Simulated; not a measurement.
# ZrS2: an energy map of one atom, part 2 of 2

This session takes ZrS2 and sets out to map the energy of atom 2 (S) over a plane.

DFT PBE, scalar-relativistic, plane waves, PAW.

**14. At p = 0.000, q = -0.150**

input.yaml reads:

```yaml
crystal:
  lattice:
    - [3.6299990406, 0.0, 0.0]
    - [-1.8149995203, 3.1436713848, 0.0]
    - [0.0, 0.0, 5.85]
  atoms:
    - { symbol: Zr, position: [0.0, 0.0, 0.0] }
    - { symbol: S, position: [0.3333333333, 0.6666666667, 0.2235589744] }
    - { symbol: S, position: [0.6666666667, 0.3333333333, 0.7508] }
basis:
  ecutwfc: 420
kpoints:
  mp_grid: { grid: [12, 12, 6] }
hamiltonian:
  xc: pbe
scf:
  occupations: { method: gaussian, width: 0.05 }
output:
  forces: true
  stress: true
  eigenvalues: true
  write_density: true
  write_potential: true
  elf: true
  volumetric_format: npy
```

On the command line:

```
> dft run input.yaml --threads 1 --pin off --max-ram 2560MiB --backend cpu --events-out ev --progress --plain --runs-dir out
```

Standard output (excerpt; [...] marks lines left out):

```text
Warning: RAYON_NUM_THREADS=1 ignored (pool sized by the plan → 1); use --threads N
[...]
Pseudopotentials: kind: paw
Pseudopotential: Zr, paw, valence charge 12, recommended cutoff 420 eV (normal), Zr.paw
Pseudopotential: S, paw, valence charge 6, recommended cutoff 420 eV (normal), S.paw
Functional definition: PBE
[...]
Crystal: 3 atoms, lattice volume = 66.757 Å³
Basis set: ecut = 420 eV, 1303 PW (Γ), exchange–correlation on 50×50×80 points (8 copies of the dense FFT grid, shifted against one another)
Bands: 16, of which v1, the nominal top of the filled ones, is band 12 counted from 1 (11 counted from 0)
Symmetry: 6 space group operations
Space group: P3m1 (ITA 156), of the structure as read, at distance tolerance 4.1e-5 Å
k-points: 100 of 864 (time reversal used)
[...]
SCF iter   1: F=—  HF=-5992.473203 eV  |F-HF|=—  |Δ(HF+E_count)|=         —  Δρ=1.58e-3  dr2=2.22e-3  ethr=1.77e-3  ⟨swp⟩=5.6  Hψ=8969  notcnv=0
[...]
SCF iter   6: F=-5992.472169 eV  HF=-5992.472169 eV  |F-HF|=1.41e-8  |Δ(HF+E_count)|=   1.59e-7  Δρ=2.69e-6  dr2=6.41e-9  ethr=4.17e-10  ⟨swp⟩=9.8  Hψ=10981  notcnv=0
[...]
SCF converged after 6 iterations
Free energy (F): -5992.472169 eV
[...]
E sigma→0 (E₀):  -5992.472169 eV
Fermi energy:    7.812846 eV
[...]
--- Forces (eV/Å), atoms counted from 1 ---
  atom   1  Zr     0.00000000    -0.00000000    -1.14976205
  atom   2  S      0.00000000    -0.00000000     1.60630588
  atom   3  S     -0.00000000     0.00000000    -0.45651808
[...]
--- Stress (GPa, compression-positive) ---
        7.512423       0.000000       0.000000
        0.000000       7.512423       0.000000
        0.000000       0.000000       8.006271
  P = ⅓ Tr σ = 7.6770 GPa (76.770 kbar)
--- Band table (eV; the first three rows and the last of 100) ---
  k-point 0: bands = ["-41.4990", "-19.6192", "-19.4473", "-19.4473", "-5.6582", "-3.9532", "2.7344", "4.1181", "4.1181", "7.1977", "7.1977", "7.2215", "8.8307", "8.8307", "9.9215", "12.6121"]
[...]
```

Run time: 18 s. Hardware: 1 thread of Intel Xeon Platinum 8259CL at 2.50GHz (Skylake/Cascade Lake), shared host; peak memory 0.47 GiB.

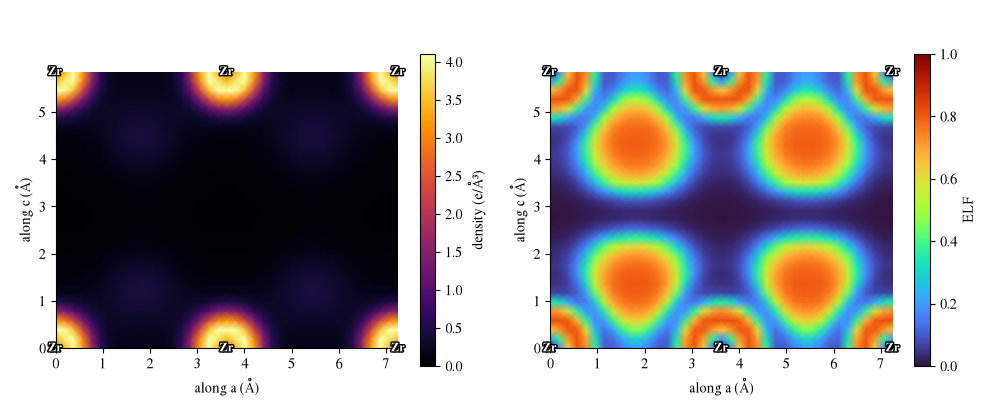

Density (left) and ELF (right) in a lattice plane of the grid's cell (edges 3.63 and 5.85 Å, at 0.000 of the third edge), which holds Zr. Only atoms in the plane are labelled. Both are smooth fields of the valence electrons: close to the nuclei they are not physical.

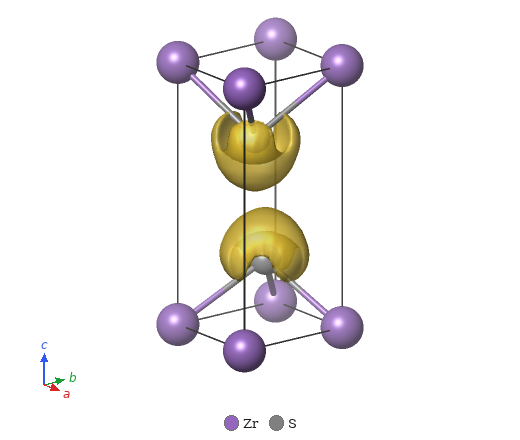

Surface of ELF = 0.85, drawn in one cell.

Outside the cores ELF peaks at 0.92 beside S, off the lines to its neighbours, 0.9 Å from S.

**15. At p = 0.000, q = 0.150**

input.yaml: that of step 14 with these lines changed.

```diff
@@ -7,3 +7,3 @@
     - { symbol: Zr, position: [0.0, 0.0, 0.0] }
-    - { symbol: S, position: [0.3333333333, 0.6666666667, 0.2235589744] }
+    - { symbol: S, position: [0.3333333333, 0.6666666667, 0.2748410256] }
     - { symbol: S, position: [0.6666666667, 0.3333333333, 0.7508] }
@@ -21,5 +21 @@
   eigenvalues: true
-  write_density: true
-  write_potential: true
-  elf: true
-  volumetric_format: npy
```

On the command line:

```
> dft run input.yaml --threads 1 --pin off --max-ram 2560MiB --backend cpu --events-out ev --progress --plain --runs-dir out
```

Standard output (excerpt; [...] marks lines left out):

```text
[...]
SCF converged after 6 iterations
Free energy (F): -5992.507343 eV
[...]
E sigma→0 (E₀):  -5992.507343 eV
Fermi energy:    7.779596 eV
[...]
--- Forces (eV/Å), atoms counted from 1 ---
  atom   1  Zr    -0.00000000     0.00000000     1.03937932
  atom   2  S      0.00000000    -0.00000000    -1.27951894
  atom   3  S      0.00000000     0.00000000     0.24009149
[...]
--- Stress (GPa, compression-positive) ---
        0.214877       0.000000       0.000000
       -0.000000       0.214877      -0.000000
       -0.000000      -0.000000      -3.015999
  P = ⅓ Tr σ = -0.8621 GPa (-8.621 kbar)
--- Band table (eV; the first three rows and the last of 100) ---
  k-point 0: bands = ["-41.6542", "-19.6936", "-19.5505", "-19.5505", "-5.3684", "-3.8333", "2.8065", "4.8276", "4.8276", "7.4402", "7.4402", "7.4814", "8.9959", "8.9959", "9.4364", "11.8998"]
[...]
```

It took 13 s on 1 thread of Intel Xeon Platinum 8259CL at 2.50GHz (Skylake/Cascade Lake), shared host; peak memory 0.47 GiB.

**16. p = -0.150, q = -0.150**

input.yaml: that of step 15 with these lines changed.

```diff
@@ -7,3 +7,3 @@
     - { symbol: Zr, position: [0.0, 0.0, 0.0] }
-    - { symbol: S, position: [0.3333333333, 0.6666666667, 0.2748410256] }
+    - { symbol: S, position: [0.2920110084, 0.6666666667, 0.2235589744] }
     - { symbol: S, position: [0.6666666667, 0.3333333333, 0.7508] }
```

On the command line:

```
> dft run input.yaml --threads 1 --pin off --max-ram 2560MiB --backend cpu --events-out ev --progress --plain --runs-dir out
```

Standard output (excerpt; [...] marks lines left out):

```text
Warning: RAYON_NUM_THREADS=1 ignored (pool sized by the plan → 1); use --threads N
[...]
[... 4 set-up lines as earlier in the session ...]
[...]
Crystal: 3 atoms, lattice volume = 66.757 Å³
Basis set: ecut = 420 eV, 1303 PW (Γ), exchange–correlation on 50×50×80 points (8 copies of the dense FFT grid, shifted against one another)
Bands: 16, of which v1, the nominal top of the filled ones, is band 12 counted from 1 (11 counted from 0)
[... 2 set-up lines as earlier in the session ...]
k-points: 436 of 864 (time reversal used)
[...]
SCF iter   1: F=—  HF=-5992.387942 eV  |F-HF|=—  |Δ(HF+E_count)|=         —  Δρ=1.67e-3  dr2=1.96e-3  ethr=1.77e-3  ⟨swp⟩=5.8  Hψ=39241  notcnv=0
[...]
SCF iter   6: F=-5992.386896 eV  HF=-5992.386896 eV  |F-HF|=1.60e-8  |Δ(HF+E_count)|=   1.34e-7  Δρ=5.35e-6  dr2=4.26e-8  ethr=4.17e-10  ⟨swp⟩=4.4  Hψ=24817  notcnv=0
[...]
SCF converged after 6 iterations
Free energy (F): -5992.386896 eV
[...]
E sigma→0 (E₀):  -5992.386896 eV
Fermi energy:    7.762869 eV
[...]
--- Forces (eV/Å), atoms counted from 1 ---
  atom   1  Zr    -0.68022810     0.20164513    -1.39510085
  atom   2  S      1.14427023    -0.20880077     1.85899418
  atom   3  S     -0.46403760     0.00715521    -0.46372204
[...]
--- Stress (GPa, compression-positive) ---
        8.173994      -2.668842       5.136718
       -2.668842       7.883978      -0.692631
        5.136718      -0.692631       8.834362
  P = ⅓ Tr σ = 8.2974 GPa (82.974 kbar)
--- Band table (eV; the first three rows and the last of 436) ---
  k-point 0: bands = ["-41.4811", "-19.6109", "-19.4463", "-19.4255", "-5.6617", "-3.9499", "2.7234", "4.0545", "4.1956", "7.0628", "7.1485", "7.2894", "8.7883", "9.0104", "9.9300", "12.2753"]
[...]
```

Run time: 49 s. Hardware: 1 thread of Intel Xeon Platinum 8259CL at 2.50GHz (Skylake/Cascade Lake), shared host; peak memory 0.79 GiB.

**17. At p = -0.150, q = 0.150**

input.yaml: that of step 16 with these lines changed.

```diff
@@ -7,3 +7,3 @@
     - { symbol: Zr, position: [0.0, 0.0, 0.0] }
-    - { symbol: S, position: [0.2920110084, 0.6666666667, 0.2235589744] }
+    - { symbol: S, position: [0.2920110084, 0.6666666667, 0.2748410256] }
     - { symbol: S, position: [0.6666666667, 0.3333333333, 0.7508] }
```

On the command line:

```
> dft run input.yaml --threads 1 --pin off --max-ram 2560MiB --backend cpu --events-out ev --progress --plain --runs-dir out
```

Standard output (excerpt; [...] marks lines left out):

```text
Warning: RAYON_NUM_THREADS=1 ignored (pool sized by the plan → 1); use --threads N
[...]
[... 4 set-up lines as earlier in the session ...]
[...]
Crystal: 3 atoms, lattice volume = 66.757 Å³
Basis set: ecut = 420 eV, 1303 PW (Γ), exchange–correlation on 50×50×80 points (8 copies of the dense FFT grid, shifted against one another)
Bands: 16, of which v1, the nominal top of the filled ones, is band 12 counted from 1 (11 counted from 0)
[... 2 set-up lines as earlier in the session ...]
k-points: 436 of 864 (time reversal used)
[...]
SCF iter   1: F=—  HF=-5992.479620 eV  |F-HF|=—  |Δ(HF+E_count)|=         —  Δρ=1.28e-3  dr2=1.02e-3  ethr=1.77e-3  ⟨swp⟩=5.3  Hψ=38608  notcnv=0
[...]
SCF iter   6: F=-5992.479345 eV  HF=-5992.479345 eV  |F-HF|=2.32e-8  |Δ(HF+E_count)|=   5.86e-8  Δρ=6.21e-6  dr2=5.80e-8  ethr=4.17e-10  ⟨swp⟩=4.1  Hψ=24541  notcnv=0
[...]
SCF converged after 6 iterations
Free energy (F): -5992.479345 eV
[...]
E sigma→0 (E₀):  -5992.479345 eV
Fermi energy:    7.777281 eV
[...]
--- Forces (eV/Å), atoms counted from 1 ---
  atom   1  Zr    -0.01458509     0.05250415     0.91414779
  atom   2  S      0.37855230    -0.06428710    -1.14514097
  atom   3  S     -0.36397554     0.01178441     0.23102688
[...]
--- Stress (GPa, compression-positive) ---
        0.465625      -0.423015       2.525946
       -0.423015       0.355271      -0.310121
        2.525946      -0.310121      -2.414964
  P = ⅓ Tr σ = -0.5314 GPa (-5.314 kbar)
--- Band table (eV; the first three rows and the last of 436) ---
  k-point 0: bands = ["-41.6370", "-19.6798", "-19.5448", "-19.5303", "-5.3704", "-3.8351", "2.8032", "4.7991", "4.8713", "7.3150", "7.4542", "7.4842", "8.9860", "9.1111", "9.4580", "11.6791"]
[...]
```

Wall time 42 s (1 thread of Intel Xeon Platinum 8259CL at 2.50GHz (Skylake/Cascade Lake), shared host); peak memory 0.79 GiB.

**18. The scan collected**

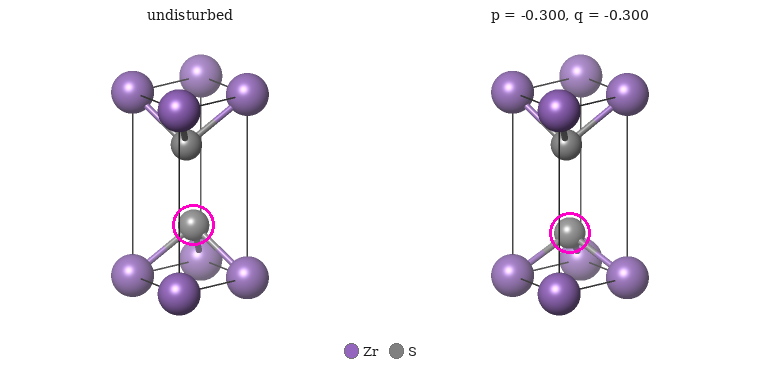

The undisturbed cell and the costliest point of the scan, at one scale, with neighbouring cells. Atom 2 and its images are ringed.

Energy above the undisturbed cell in eV/cell; points alike by symmetry are filled in, and a dash was not computed:

| p \ q | -0.300 | -0.150 | 0.000 | 0.150 | 0.300 |
| --- | --- | --- | --- | --- | --- |
| -0.300 | 1.007 | 0.474 | 0.213 | 0.208 | 0.424 |
| -0.150 | 0.613 | 0.212 | 0.052 | 0.119 | 0.385 |
| 0.000 | 0.485 | 0.126 | 0.000 | 0.091 | 0.374 |
| 0.150 | 0.613 | 0.212 | 0.052 | 0.119 | 0.385 |
| 0.300 | 1.007 | 0.474 | 0.213 | 0.208 | 0.424 |

Pressure in GPa:

```csv
p \ q,-0.300,-0.150,0.000,0.150,0.300
-0.300,16.4,10.2,4.8,0.5,-2.9
-0.150,13.9,8.3,3.5,-0.5,-3.6
0.000,13.1,7.7,3.0,-0.9,-3.9
0.150,13.9,8.3,3.5,-0.5,-3.6
0.300,16.4,10.2,4.8,0.5,-2.9
```

Gap on the mesh in eV:

| p \ q | -0.300 | -0.150 | 0.000 | 0.150 | 0.300 |
| --- | --- | --- | --- | --- | --- |
| -0.300 | 0.96 | 0.82 | 0.71 | 0.62 | 0.41 |
| -0.150 | 1.15 | 0.92 | 0.73 | 0.59 | 0.32 |
| 0.000 | 1.38 | 1.07 | 0.80 | 0.60 | 0.34 |
| 0.150 | 1.15 | 0.92 | 0.73 | 0.59 | 0.32 |
| 0.300 | 0.96 | 0.82 | 0.71 | 0.62 | 0.41 |

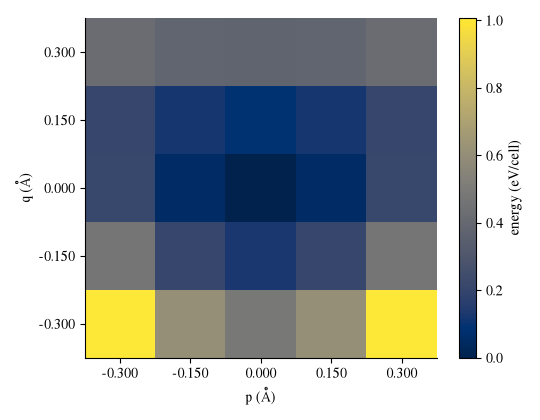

The energy map; blank cells were not computed.

**19. Results**

What follows sums up all 2 parts.

| quantity | value |
| --- | --- |
| highest point | 1.007 eV/cell at (p, q) = (-0.300, -0.300) |
| lowest point away from the origin | 0.052 eV/cell at (-0.150, 0.000) |

No computed point lies below the origin. Read as harmonic, the points at ±0.150 Å give force constants of 4.64 eV/Å² along p and 9.66 eV/Å² along q: the atom moves more easily along p. The gap on the mesh runs from 0.32 to 1.38 eV over the map. Where a structure here is layered, its layers are held mostly by dispersion, which this level lacks, so their spacing and the stiffness across them are unreliable there.
